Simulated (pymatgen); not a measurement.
# X-ray and neutron powder patterns of Al₂Cu

Khatyrkite (Al₂Cu) in the tetragonal space group I4/mcm, with a = 6.067 Å and c = 4.877 Å. The two patterns below are simulations from the same structure, for Mo Kα radiation (0.7107 Å) and neutrons of 1.5402 Å (without magnetic scattering). The axis d doesn’t depend on the wavelength, so lines of the same planes stand at the same place.

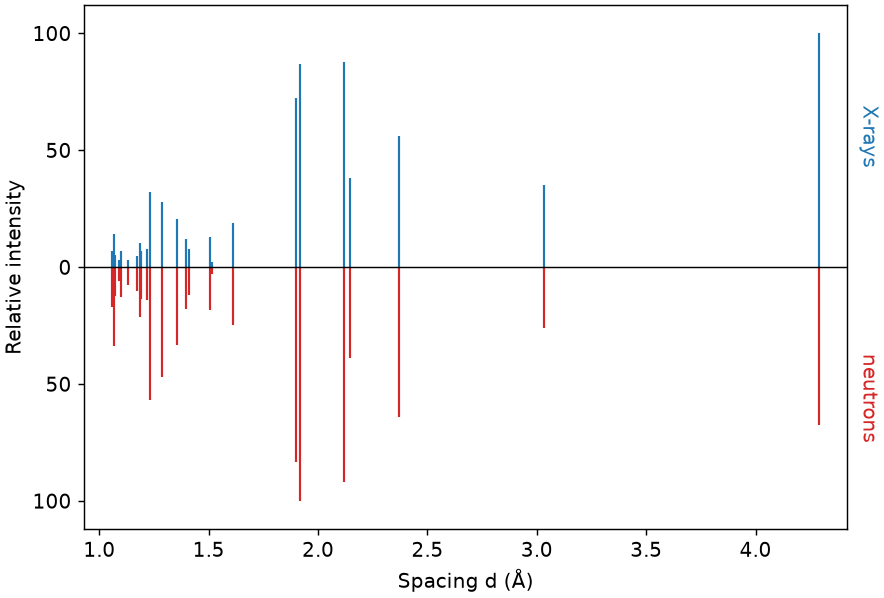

In the range that both cover, (110) (d = 4.290 Å) is the strongest line with X-rays and (310) (d = 1.919 Å) with neutrons. (110) goes from 100 % with X-rays to 68 % with neutrons. X-rays scatter from electrons, so Cu with 29 of them outweighs Al with 13, and the atoms' scattering falls off towards small d. Neutrons scatter from nuclei, without such a fall-off, and with scattering lengths that have nothing to do with the number of electrons: 7.7 fm for Cu and 3.4 fm for Al. The X-ray pattern was computed with the atoms at rest, the neutron pattern with B factors of 1.1 to 2.0 Å². Both patterns are scaled to their strongest line in the range shown; lines under about 2 % are missing.

Wall times of the underlying runs (pymatgen, Al2Cu), all on 1 thread of Arm Neoverse V2, shared host:

| run | wall time |
| --- | --- |
| X-ray powder pattern | 1.2 s |
| neutron powder pattern | 1.2 s |
